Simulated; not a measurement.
# Thermal conductivity of SrCl₂

SrCl₂, cubic, space group Fm3̄m (No. 225), with a = 7.181 Å. RPBE force constants from the program, at the computed lattice constants; third-order terms from a 2 × 2 × 2 supercell, between atoms up to 3.7 Å apart, 15 × 15 × 15 phonon wavevectors.

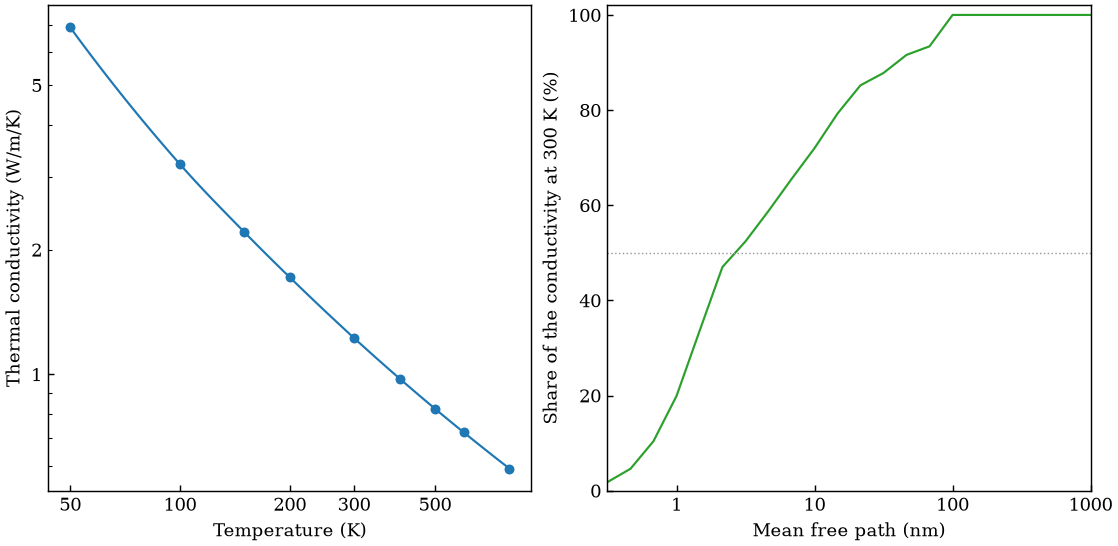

At 300 K the lattice conducts 1.2 W/m/K. In the relaxation-time approximation half of the heat at 300 K is carried by phonons with mean free paths under 2.5 nm. A film or grain of 3 nm would therefore conduct clearly worse than the bulk. Steps at the longest paths come from the finite mesh of wavevectors. Heat carried by coherences between modes is counted too, which can flatten the curve where phonons are strongly damped. Three-phonon scattering and scattering by natural isotopes are included, solved beyond the relaxation-time approximation. Four-phonon processes, which would lower the values, aren't included, nor are surfaces and defects, which limit real samples at low temperature.

Run time: 5.4 min on 4 threads of Arm Neoverse V1, shared host (finite-displacement phonons and thermal conductivity, RPBE, SrCl2, 3 atoms in the unit cell, k-mesh 4×4×4, cutoff 420 eV, q-mesh 4×4×4, third-order supercell 2×2×2, dense mesh 15×15×15).
